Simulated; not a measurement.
**Bi_Sn in SnO2 (P4_2/mnm), charge 0**

One charge state (0) of a substitutional impurity in SnO2 (P4_2/mnm), run in a cell of 72 host atoms with 1 Sn taken out and 1 Bi put in.

Main program and level: unnamed code; plane-wave PAW DFT, r2SCAN; relaxation and single points of a defect supercell.

## (1) Set-up

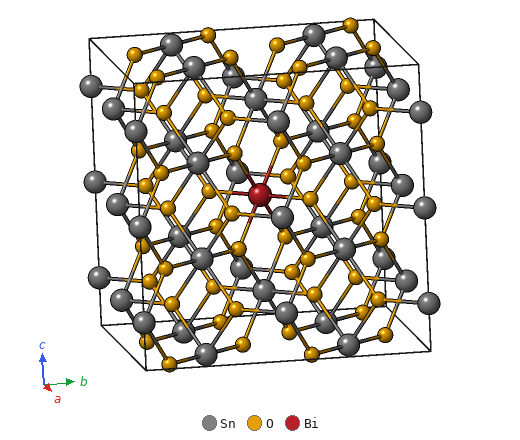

The starting structure, seen slightly off an axis (tin grey, oxygen orange, bismuth red). Some periodic images of atoms are drawn too.

The cell holds 72 atoms: 23 Sn, 48 O and 1 Bi. Cell: a = 9.516 Å, b = 9.516 Å, c = 9.602 Å, α = 90.0°, β = 90.0°, γ = 90.0°. It derives from SnO2 (space group P4_2/mnm). Nearest the centre at fractional (0.500, 0.500, 0.667): Bi68 at 0.00 Å, O71 at 2.06 Å, O18 at 2.06 Å, O28 at 2.07 Å, O45 at 2.07 Å, O34 at 2.07 Å, O51 at 2.07 Å, Sn62 at 3.20 Å.

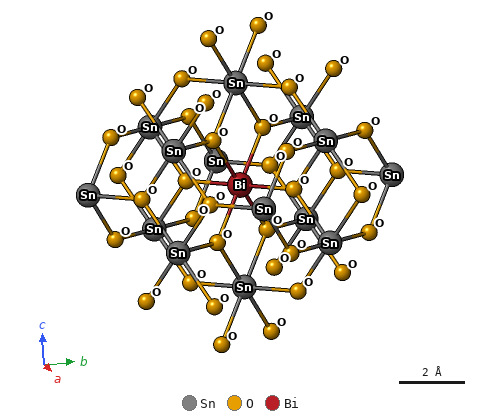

The atoms within 5 Å of the centre.

Structure file:

```xyz
72
Lattice="9.5155 0.0000 0.0000 0.0000 9.5155 0.0000 0.0000 0.0000 9.6020" Properties=species:S:1:pos:R:3 pbc="T T T"
Sn    2.3789    2.3789    1.6003
Sn    0.0000    0.0000    0.0000
O     0.9233    3.8345    1.6003
O     3.8345    0.9233    1.6003
O     1.4556    1.4556    0.0000
O     3.3022    3.3022    0.0000
Sn    2.3789    2.3789    4.8010
Sn    0.0000    0.0000    3.2007
O     0.9233    3.8345    4.8010
O     3.8345    0.9233    4.8010
O     1.4556    1.4556    3.2007
O     3.3022    3.3022    3.2007
Sn    2.3789    2.3789    8.0017
Sn    0.0000    0.0000    6.4014
O     0.9233    3.8345    8.0017
O     3.8345    0.9233    8.0017
O     1.4556    1.4556    6.4014
O     3.3022    3.3022    6.4014
Sn    2.3789    7.1366    1.6003
Sn    0.0000    4.7578    0.0000
O     0.9233    8.5922    1.6003
O     3.8345    5.6810    1.6003
O     1.4556    6.2134    0.0000
O     3.3022    8.0599    0.0000
Sn    2.3789    7.1366    4.8010
Sn    0.0000    4.7578    3.2007
O     0.9233    8.5922    4.8010
O     3.8345    5.6810    4.8010
O     1.4556    6.2134    3.2007
O     3.3022    8.0599    3.2007
Sn    2.3789    7.1366    8.0017
Sn    0.0000    4.7578    6.4014
O     0.9233    8.5922    8.0017
O     3.8345    5.6810    8.0017
O     1.4556    6.2134    6.4014
O     3.3022    8.0599    6.4014
Sn    7.1366    2.3789    1.6003
Sn    4.7578    0.0000    0.0000
O     5.6810    3.8345    1.6003
O     8.5922    0.9233    1.6003
O     6.2134    1.4556    0.0000
O     8.0599    3.3022    0.0000
Sn    7.1366    2.3789    4.8010
Sn    4.7578    0.0000    3.2007
O     5.6810    3.8345    4.8010
O     8.5922    0.9233    4.8010
O     6.2134    1.4556    3.2007
O     8.0599    3.3022    3.2007
Sn    7.1366    2.3789    8.0017
Sn    4.7578    0.0000    6.4014
O     5.6810    3.8345    8.0017
O     8.5922    0.9233    8.0017
O     6.2134    1.4556    6.4014
O     8.0599    3.3022    6.4014
Sn    7.1366    7.1366    1.6003
Sn    4.7578    4.7578    0.0000
O     5.6810    8.5922    1.6003
O     8.5922    5.6810    1.6003
O     6.2134    6.2134    0.0000
O     8.0599    8.0599    0.0000
Sn    7.1366    7.1366    4.8010
Sn    4.7578    4.7578    3.2007
O     5.6810    8.5922    4.8010
O     8.5922    5.6810    4.8010
O     6.2134    6.2134    3.2007
O     8.0599    8.0599    3.2007
Sn    7.1366    7.1366    8.0017
Bi    4.7578    4.7578    6.4014
O     5.6810    8.5922    8.0017
O     8.5922    5.6810    8.0017
O     6.2134    6.2134    6.4014
O     8.0599    8.0599    6.4014
```

Known beforehand: the electronic dielectric constant, (4.60, 4.60, 4.91), and the static one, (13.48, 13.48, 10.42), from a response run on this crystal (DFPT, PBEsol) at that run's own cell.

The cell's shortest repeat is 9.5 Å.

The run is spin-polarised, with the moment locked to 1 μB.

## (2) Geometry, r2SCAN

Random displacements of about 0.05 Å break the site symmetry at the start, so that the relaxation can reach a distorted minimum if there is one. Forces are taken at one point at (¼, ¼, ¼). The electron count is odd, so at least one spin is unpaired; this run locks the moment at 1 μB.

The input, q0_M1.relax/input.yaml:

```yaml
crystal:
  lattice:
    - [4.75775154, 0.0, 0.0]
    - [0.0, 4.75775154, 0.0]
    - [0.0, 0.0, 3.20068146]
  atoms:
    - { symbol: Sn, position: [0.5, 0.5, 0.5] }
    - { symbol: Sn, position: [0.0, 0.0, 0.0] }
    - { symbol: O, position: [0.19405723, 0.80594277, 0.5] }
    - { symbol: O, position: [0.80594277, 0.19405723, 0.5] }
    - { symbol: O, position: [0.30594277, 0.30594277, 0.0] }
    - { symbol: O, position: [0.69405723, 0.69405723, 0.0] }
  supercell: [2, 2, 3]
  defects: [{ substitution: { at: 67, symbol: Bi } }]
basis:
  ecutwfc: 500
  xc_grid: 2
hamiltonian:
  xc: r2scan
  pseudopotentials: { kind: paw, paw: { folder: soft_1 } }
kpoints:
  mp_grid: { grid: [1, 1, 1], shift: [0.25, 0.25, 0.25] }
magnetization:
  spin_polarized: true
  initial_magnetization: 1
  spin_locking: { lock_magnetization: hard }
scf:
  occupations: { method: fixed }
  max_iter: 80
output:
  forces: true
  charged_corrections: { epsilon: [4.6, 4.6, 4.91], static_epsilon: [13.48, 13.48, 10.42] }
relax:
  f_tol: 0.02
  max_steps: 80
  random_displacement: { amplitude: 0.05, seed: 4190 }
checkpoint:
  write: "../q0_M1.relax.run"
  compress: false
  write_wavefunctions: true
  write_every: 100000
```

Run with:

```bash
> dft run input.yaml --threads 4 --pin off --max-ram 15073MiB --backend cpu --events-out ev --progress --plain --runs-dir out
```

Numbers of over 12 decimals in the logs are rounded to 6 here.

Log:

```text
[... repeated set-up lines and file paths are left out, and long positions are rounded to six places ...]
Warning: This run holds its total moment fixed (magnetization.spin_locking.lock_magnetization: hard) and mixes its density by anderson or broyden (scf.mixing.algorithm, typed or taken by auto). [...]
Engine: dft, aarch64-unknown-linux-gnu
Pseudopotentials: kind: paw
Pseudopotential: Sn, paw, valence charge 14, recommended cutoff 500 eV (meta_gga), soft_1/Sn.paw
Pseudopotential: O, paw, valence charge 6, recommended cutoff 500 eV (meta_gga), soft_1/O.paw
Pseudopotential: Bi, paw, valence charge 15, recommended cutoff 500 eV (meta_gga), soft_1/Bi.paw
Functional definition: r2SCAN
  parameter k0 = 0.174
  parameter k1 = 0.065
  parameter a1 = 4.9479
  exchange = r2scan_x(k0 = k0, k1 = k1, a1 = a1)
  correlation = r2scan_c
Crystal: 72 atoms, lattice volume = 869.415 Å³
Basis set: ecut = 500 eV, 22119 PW (Γ), exchange–correlation on 144×144×144 points (8 copies of the dense FFT grid, shifted against one another)
Bands: 385, of which v1, the nominal top of the filled ones, is band 313 counted from 1 (312 counted from 0)
Symmetry: 1 space group operations
k-points: 1
Non-local potential: Sn, projectors of the file, l = 0: 2, l = 1: 2, l = 2: 2, l = 3: 1
Non-local potential: O, projectors of the file, l = 0: 2, l = 1: 2, l = 2: 1
Non-local potential: Bi, projectors of the file, l = 0: 2, l = 1: 2, l = 2: 2, l = 3: 1
PAW form: soft (Blöchl's): semilocal exchange-correlation on the pseudo side does not see the compensation charge
PAW frozen core: Sn, regenerated for the run's functional (the file was generated under x = pbe(κ = 0.804, μ = 0.219515), c = pbe(β = 0.066725))
PAW frozen core: O, regenerated for the run's functional (the file was generated under x = pbe(κ = 0.804, μ = 0.219515), c = pbe(β = 0.066725))
PAW frozen core: Bi, regenerated for the run's functional (the file was generated under x = pbe(κ = 0.804, μ = 0.219515), c = pbe(β = 0.066725))
PAW one-centre angular grid: Sn, 590 points (default); XC on 160 Gauss nodes
PAW one-centre angular grid: O, 302 points (default); XC on 160 Gauss nodes
PAW one-centre angular grid: Bi, 590 points (default); XC on 160 Gauss nodes
Initial density: superposition of atomic densities (chi_scale 0.1, normalization cell, long waves kept (reshape's long-wave potential 0.06 eV rms))
Starting moments: Σ|m| = 1 μB on 72 of 72 sites
Initial wavefunctions: pseudopotential atomic-orbital guess
Functional: x = r2scan, c = r2scan; τ floored in thin density (d = 2e-4 eV/Å³)
SCF iter   1: F=—  HF=-178602.799852 eV  |F-HF|=—  |Δ(HF+E_count)|=         —  Δρ=4.19e-2 (↑4.10e-2 ↓4.19e-2)  dr2=4.85e1  dr2_τ=1.56e0  dr2_m=1.57e-2  M=1.000 μB ∫|m|=1.015 μB  β_m=1.20  ethr=3.10e-3  ⟨swp⟩=4.0  Hψ=2495  notcnv=0  defer=139
preconditioner: auto → Resta (q_TF=auto, 2.582 Å⁻¹)  ε∞=3.2  [insulator: Δε(μ)=1.071 eV  Ē_g=21.160 eV  n_scr=250 (ndim 8)  ℏωp=31.5 eV  f_vac=0.000  ε∞_Penn≈3.2]
spin=Collinear: Resta preconditioning applied to the charge; magnetization (m = ρ↑ − ρ↓) channel mixes plain (no charge-response kernel on spin).
SCF iter   2: F=—  HF=-178598.874554 eV  |F-HF|=—  |Δ(HF+E_count)|=    3.93e0  Δρ=2.69e-2 (↑2.69e-2 ↓2.68e-2)  dr2=1.81e1  dr2_τ=1.30e-1  dr2_m=2.11e-3  M=1.000 μB ∫|m|=1.071 μB  β_m=1.20  ethr=3.10e-3  ⟨swp⟩=3.0  Hψ=1458  notcnv=0  defer=137  κ⁻¹=1.0e0(r=1)
SCF iter   3: F=—  HF=-178599.222734 eV  |F-HF|=—  |Δ(HF+E_count)|=   3.48e-1  Δρ=1.36e-2 (↑1.36e-2 ↓1.36e-2)  dr2=3.26e0  dr2_τ=4.58e-2  dr2_m=1.93e-4  M=1.000 μB ∫|m|=1.091 μB  β_m=1.20  ethr=2.90e-3  ⟨swp⟩=2.5  Hψ=1066  notcnv=0  defer=139  κ⁻¹=8.3e-2(r=2)
SCF iter   4: F=—  HF=-178599.551012 eV  |F-HF|=—  |Δ(HF+E_count)|=   3.28e-1  Δρ=6.53e-3 (↑6.51e-3 ↓6.53e-3)  dr2=6.15e-1  dr2_τ=1.61e-2  dr2_m=1.08e-4  M=1.000 μB ∫|m|=1.091 μB  β_m=1.20  ethr=5.22e-4  ⟨swp⟩=2.5  Hψ=1195  notcnv=0  defer=141  κ⁻¹=1.4e-2(r=3)
SCF iter   5: F=—  HF=-178599.658794 eV  |F-HF|=—  |Δ(HF+E_count)|=   1.08e-1  Δρ=1.32e-3 (↑1.32e-3 ↓1.29e-3)  dr2=2.94e-2  dr2_τ=7.75e-4  dr2_m=1.29e-4  M=1.000 μB ∫|m|=1.095 μB  β_m=1.20  ethr=9.84e-5  ⟨swp⟩=2.0  Hψ=900  notcnv=0  defer=141  κ⁻¹=3.9e-4(r=4)
SCF iter   6: F=—  HF=-178599.675200 eV  |F-HF|=—  |Δ(HF+E_count)|=   1.64e-2  Δρ=6.85e-4 (↑6.48e-4 ↓6.85e-4)  dr2=6.97e-3  dr2_τ=1.95e-4  dr2_m=3.84e-5  M=1.000 μB ∫|m|=1.097 μB  β_m=1.20  ethr=4.71e-6  ⟨swp⟩=2.0  Hψ=1139  notcnv=0  defer=141  κ⁻¹=1.0e-4(r=5)
SCF iter   7: F=—  HF=-178599.680899 eV  |F-HF|=—  |Δ(HF+E_count)|=   5.70e-3  Δρ=2.45e-4 (↑2.45e-4 ↓2.45e-4)  dr2=9.42e-4  dr2_τ=2.88e-5  dr2_m=2.55e-5  M=1.000 μB ∫|m|=1.099 μB  β_m=1.20  ethr=1.12e-6  ⟨swp⟩=2.0  Hψ=1326  notcnv=0  defer=141  κ⁻¹=4.5e-5(r=6)
SCF iter   8: F=—  HF=-178599.681315 eV  |F-HF|=—  |Δ(HF+E_count)|=   4.16e-4  Δρ=1.17e-4 (↑1.16e-4 ↓1.17e-4)  dr2=2.71e-4  dr2_τ=5.42e-6  dr2_m=1.29e-6  M=1.000 μB ∫|m|=1.098 μB  β_m=1.20  ethr=1.51e-7  ⟨swp⟩=2.0  Hψ=922  notcnv=0  defer=141  κ⁻¹=5.9e-6(r=7)
SCF iter   9: F=—  HF=-178599.681310 eV  |F-HF|=—  |Δ(HF+E_count)|=   4.51e-6  Δρ=3.73e-5 (↑3.73e-5 ↓3.27e-5)  dr2=2.80e-5  dr2_τ=4.68e-7  dr2_m=9.16e-7  M=1.000 μB ∫|m|=1.097 μB  β_m=1.20  ethr=4.34e-8  ⟨swp⟩=2.0  Hψ=1248  notcnv=0  defer=141  κ⁻¹=1.6e-6(r=8)
SCF iter  10: F=-178599.681330 eV  HF=-178599.681331 eV  |F-HF|=6.51e-7  |Δ(HF+E_count)|=   2.07e-5  Δρ=1.59e-5 (↑1.57e-5 ↓1.59e-5)  dr2=3.32e-6  dr2_τ=1.44e-7  dr2_m=3.94e-8  M=1.000 μB ∫|m|=1.098 μB  ethr=1.60e-9  ⟨swp⟩=4.0  Hψ=2234  notcnv=0
SCF 1 converged in 10 iterations: F = -178599.681330 eV  dr2 = 3.32e-6
  greatest PAW one-centre occupation: 0.996 electrons in one spin orbital (limit 2), on the Sn atom at site 0 (counted from 0), in its partial waves of l = 2
relax step   1: F+E_penalty+E_count = -178599.68133034 eV  Δ(F+E_penalty+E_count) = +0.000e0 eV  max|allowed force component| = 2.344e0 eV/Å  Δτ_max = 0.0000 Å  (10 SCF iters, dr2 threshold 1.00e-5 eV, accepted)
[... the SCF cycles and remarks between the steps are left out from here to the last step ...]
relax step   2: F+E_penalty+E_count = -178601.66544765 eV  Δ(F+E_penalty+E_count) = -1.984e0 eV  max|allowed force component| = 1.067e0 eV/Å  Δτ_max = 0.1253 Å  (7 SCF iters, dr2 threshold 1.00e-4 eV, accepted)
relax step   3: F+E_penalty+E_count = -178602.05883895 eV  Δ(F+E_penalty+E_count) = -3.934e-1 eV  max|allowed force component| = 1.803e-1 eV/Å  Δτ_max = 0.0734 Å  (7 SCF iters, dr2 threshold 7.12e-5 eV, accepted)
relax step   4: F+E_penalty+E_count = -178602.07315508 eV  Δ(F+E_penalty+E_count) = -1.432e-2 eV  max|allowed force component| = 5.343e-2 eV/Å  Δτ_max = 0.0116 Å  (7 SCF iters, dr2 threshold 2.03e-6 eV, accepted)
SCF iter   1: F=—  HF=-178602.071685 eV  |F-HF|=—  |Δ(HF+E_count)|=         —  Δρ=4.57e-4 (↑4.19e-4 ↓4.57e-4)  dr2=2.91e-3  dr2_τ=7.07e-3  dr2_m=4.94e-5  M=1.000 μB ∫|m|=1.142 μB  β_m=1.20  ethr=6.22e-6  ⟨swp⟩=5.0  Hψ=1571  notcnv=0  defer=141
SCF iter   2: F=—  HF=-178602.074268 eV  |F-HF|=—  |Δ(HF+E_count)|=   2.58e-3  Δρ=2.83e-4 (↑2.83e-4 ↓2.83e-4)  dr2=1.20e-3  dr2_τ=1.67e-5  dr2_m=4.01e-7  M=1.000 μB ∫|m|=1.142 μB  β_m=1.20  ethr=4.66e-7  ⟨swp⟩=2.0  Hψ=1463  notcnv=0  defer=141  κ⁻¹=1.0e0(r=1)
SCF iter   3: F=—  HF=-178602.074241 eV  |F-HF|=—  |Δ(HF+E_count)|=   2.71e-5  Δρ=1.59e-4 (↑1.59e-4 ↓1.59e-4)  dr2=3.84e-4  dr2_τ=7.05e-6  dr2_m=1.00e-7  M=1.000 μB ∫|m|=1.142 μB  β_m=1.20  ethr=1.91e-7  ⟨swp⟩=2.0  Hψ=706  notcnv=0  defer=136  κ⁻¹=3.2e-2(r=2)
SCF iter   4: F=—  HF=-178602.074357 eV  |F-HF|=—  |Δ(HF+E_count)|=   1.16e-4  Δρ=4.70e-5 (↑4.70e-5 ↓4.66e-5)  dr2=6.25e-5  dr2_τ=5.43e-7  dr2_m=2.98e-8  M=1.000 μB ∫|m|=1.142 μB  β_m=1.20  ethr=6.14e-8  ⟨swp⟩=2.0  Hψ=1206  notcnv=0  defer=136  κ⁻¹=5.4e-4(r=3)
SCF iter   5: F=—  HF=-178602.075494 eV  |F-HF|=—  |Δ(HF+E_count)|=   1.14e-3  Δρ=2.20e-5 (↑2.17e-5 ↓2.20e-5)  dr2=1.44e-5  dr2_τ=1.98e-7  dr2_m=6.81e-8  M=1.000 μB ∫|m|=1.142 μB  β_m=1.20  ethr=1.00e-8  ⟨swp⟩=2.5  Hψ=1139  notcnv=0  defer=136  κ⁻¹=3.8e-4(r=4)
SCF iter   6: F=—  HF=-178602.075497 eV  |F-HF|=—  |Δ(HF+E_count)|=   2.66e-6  Δρ=5.84e-6 (↑5.66e-6 ↓5.84e-6)  dr2=5.48e-7  dr2_τ=1.66e-8  dr2_m=1.03e-8  M=1.000 μB ∫|m|=1.142 μB  β_m=1.20  ethr=2.31e-9  ⟨swp⟩=2.0  Hψ=1244  notcnv=0  defer=136  κ⁻¹=9.4e-5(r=5)
SCF iter   7: F=—  HF=-178602.075497 eV  |F-HF|=—  |Δ(HF+E_count)|=   7.33e-7  Δρ=3.79e-6 (↑3.79e-6 ↓3.74e-6)  dr2=2.00e-7  dr2_τ=6.70e-9  dr2_m=9.14e-10  M=1.000 μB ∫|m|=1.142 μB  β_m=1.20  ethr=1.60e-11  ⟨swp⟩=4.0  Hψ=2279  notcnv=0  κ⁻¹=1.1e-5(r=6)
SCF iter   8: F=—  HF=-178602.075498 eV  |F-HF|=—  |Δ(HF+E_count)|=   4.72e-7  Δρ=2.40e-6 (↑2.40e-6 ↓2.40e-6)  dr2=7.88e-8  dr2_τ=2.13e-9  dr2_m=2.21e-10  M=1.000 μB ∫|m|=1.142 μB  β_m=1.20  ethr=1.60e-11  ⟨swp⟩=3.0  Hψ=2028  notcnv=0  κ⁻¹=2.7e-6(r=7)
SCF iter   9: F=-178602.075498 eV  HF=-178602.075498 eV  |F-HF|=2.68e-9  |Δ(HF+E_count)|=   2.35e-7  Δρ=5.70e-7 (↑5.70e-7 ↓5.69e-7)  dr2=5.90e-9  dr2_τ=1.10e-10  dr2_m=4.99e-11  M=1.000 μB ∫|m|=1.142 μB  ethr=1.26e-11  ⟨swp⟩=4.0  Hψ=2129  notcnv=0
SCF 5 converged in 9 iterations: F = -178602.075498 eV  dr2 = 5.90e-9
relax step   5: F+E_penalty+E_count = -178602.07549797 eV  Δ(F+E_penalty+E_count) = -2.343e-3 eV  max|allowed force component| = 5.090e-3 eV/Å  Δτ_max = 0.0115 Å  (9 SCF iters, accepted)
NSCF: frozen V_eff on 1 k-points
the band table was solved once a step of the walk had ended and its energy, with any forces and stress, was formed, with the checks that follow a solve (3381 applications of the Hamiltonian). They found nothing against the state; [...]
iter 1 solved again at ethr=1.00e-12 eV; its pass at ethr=3.10e-3 eV (dr2=5.94e-9 eV) is discarded
SCF iter   1: F=—  HF=-178602.075498 eV  |F-HF|=—  |Δ(HF+E_count)|=         —  Δρ=5.69e-7 (↑5.69e-7 ↓5.68e-7)  dr2=5.90e-9  dr2_τ=1.10e-10  dr2_m=5.00e-11  M=1.000 μB ∫|m|=1.142 μB  β_m=1.20  ethr=1.00e-12  ⟨swp⟩=2.0  Hψ=2718  notcnv=0
SCF iter   2: F=-178602.075498 eV  HF=-178602.075498 eV  |F-HF|=2.91e-10  |Δ(HF+E_count)|=   1.16e-9  Δρ=4.08e-7 (↑4.08e-7 ↓4.07e-7)  dr2=3.16e-9  dr2_τ=5.33e-11  dr2_m=1.44e-12  M=1.000 μB ∫|m|=1.142 μB  ethr=1.00e-12  ⟨swp⟩=2.0  Hψ=1403  notcnv=0
SCF 6 converged in 2 iterations: F = -178602.075498 eV  dr2 = 3.16e-9
NSCF: frozen V_eff on 1 k-points
the band table was solved once a step of the walk had ended and its energy, with any forces and stress, was formed, with the checks that follow a solve (2454 applications of the Hamiltonian). They found nothing against the state; [...]
SCF converged after 2 iterations
Stability not checked: this state was not tested for a lower state beside it, because the mixer in use, unlike msr1, does not test its closes by its own steps (another_mixer; see scf.mixing.algorithm and scf.lower_state_search)
Magnetization: 1.0000 μB (313.0000 up, 312.0000 down)
Absolute magnetization: 1.1345 μB (∫|ρ↑−ρ↓|, with the PAW one-centre terms)
Spin contamination: 0.0022 ħ² per cell (⟨S²⟩ above its minimum at these occupations)
Per-site moments (μB) at R_I (Å): [(0.000276525, 0.848165), (8.745878646395366e-5, 0.844824), (0.00148315, 0.848202), [... 69 left out ...]
Free energy (F): -178602.075498 eV
Harris-Foulkes:  -178602.075498 eV  (|F-HF|=2.91e-10)
Internal energy: -178602.075498 eV  (E = F + TS)
E sigma→0 (E₀):  -178602.075498 eV
Fermi energy:    10.400583 (↑ 10.400583, ↓ 8.870688) eV
--- Per-component energies (eV) ---
  E_band       = -1883.402342
  E_kinetic    = 12350.298879
  E_local      = -38417.548863  (includes V_loc(G=0)·N_el)
  E_nonlocal   = 6245.065524
  E_hartree    = 17394.445723
  E_xc         = -6183.770380
  E_vxc        = -6972.002610  (∫ρ·V_xc dr)
  E_paw        = -119814.161990  (= ΣΔE_a)
  E_vpaw       = -10315.427460  (= ΣTr[D̂ρ^β])
  E_aug_tail   = 0.014987  (compensation charges beyond the density's cutoff)
  E_vtau       = 437.305841  (kinetic-family band-sum trace: ∫τ·v_τ [+ j·A + Jᵃ·Aᵃ] dr)
  E_ewald      = -50192.673953
  E_core_change = 16.254575  (= ΣΔE_core)
  E_smearing   = -0.000000  (= −TS)
  E_closure    = -0.000000  (closes the sum)
  Σ components = -178602.075498   (vs F -178602.075498, Δ=0.00e0)
--- Forces (eV/Å), atoms counted from 1 ---
  atom   1  Sn     0.00010876     0.00162538     0.00120359
  atom   2  Sn     0.00054001    -0.00035437     0.00255513
  [... 15 atoms left out ...]
  atom  18  O      0.00043992     0.00164095     0.00508317
  [... 9 atoms left out ...]
  atom  28  O      0.00156251    -0.00084393    -0.00147869
  [... 5 atoms left out ...]
  atom  34  O      0.00104871    -0.00225427    -0.00064372
  [... 10 atoms left out ...]
  atom  45  O     -0.00067841     0.00201641    -0.00109043
  [... 5 atoms left out ...]
  atom  51  O     -0.00197857     0.00084200     0.00017633
  [... 1 atom left out ...]
  atom  53  O     -0.00147666     0.00007140     0.00133480
  [... 2 atoms left out ...]
  atom  56  Sn     0.00007556     0.00078866    -0.00355572
  [... 5 atoms left out ...]
  atom  62  Sn     0.00003196     0.00031974     0.00277321
  [... 5 atoms left out ...]
  atom  68  Bi     0.00047623    -0.00019442    -0.00044863
  [... 2 atoms left out ...]
  atom  71  O     -0.00094783    -0.00078446    -0.00498670
  [... 1 atom left out ...]
  max |Σ_I F_I| component: 1.98e-4 eV/Å
--- Band table (eV) ---
  k-point 0 ↑: bands = ["-13.4944", "-13.4523", "-13.1106", "-13.0109", [... 377 left out ...] "21.0339", "21.0566", "21.0866", "21.1287"]
  k-point 0 ↓: bands = ["-13.3831", "-13.3436", "-12.9467", "-12.8356", [... 377 left out ...] "21.0405", "21.0759", "21.1029", "21.1424"]
--- Relaxed structure (5 steps of the walk, 5 accepted, 0 SCFs on fresh bases) ---
  F+E_penalty+E_count = -178602.07549797 eV   max|allowed force component| = 5.090e-3 eV/Å
  atoms:
    - { symbol: Sn, position: [0.250944, 0.250982, 0.166577] }
    - { symbol: Sn, position: [0.000118, 0.000158, 0.000873] }
    [... 15 atoms left out ...]
    - { symbol: O, position: [0.339601, 0.339593, 0.666562] }
    [... 9 atoms left out ...]
    - { symbol: O, position: [0.399177, 0.601157, 0.488341] }
    [... 5 atoms left out ...]
    - { symbol: O, position: [0.399107, 0.601096, 0.844826] }
    [... 10 atoms left out ...]
    - { symbol: O, position: [0.601122, 0.399216, 0.488349] }
    [... 5 atoms left out ...]
    - { symbol: O, position: [0.601070, 0.399154, 0.844807] }
    [... 1 atom left out ...]
    - { symbol: O, position: [0.652047, 0.154968, 0.666540] }
    [... 2 atoms left out ...]
    - { symbol: Sn, position: [0.500126, 0.500148, 0.003402] }
    [... 5 atoms left out ...]
    - { symbol: Sn, position: [0.500117, 0.500146, 0.329754] }
    [... 5 atoms left out ...]
    - { symbol: Bi, position: [0.500113, 0.500168, 0.666582] }
    [... 2 atoms left out ...]
    - { symbol: O, position: [0.660659, 0.660708, 0.666554] }
    [... 1 atom left out ...]
```

Wall time 6.3 min (4 threads of Arm Neoverse V1, shared host); peak memory 5 GiB.

(Continued in part 2 of 2.)

[Logs are printed without paths, hosts, clocks, repeated set-up lines and the standing remarks that a program may print on its own settings, such as how far it seeks lower states.]

[Hosts, paths, dates, database ids (printed as entryN), source tags and the programs' standing remarks are cut or masked in the printed files.]

[A defect's name tells the site on which it was built; relaxed atoms can leave that site.]

[For some hosts the program warned that the k-mesh of the response run may be too coarse for force constants and the static dielectric constant; such warnings are not shown here.]
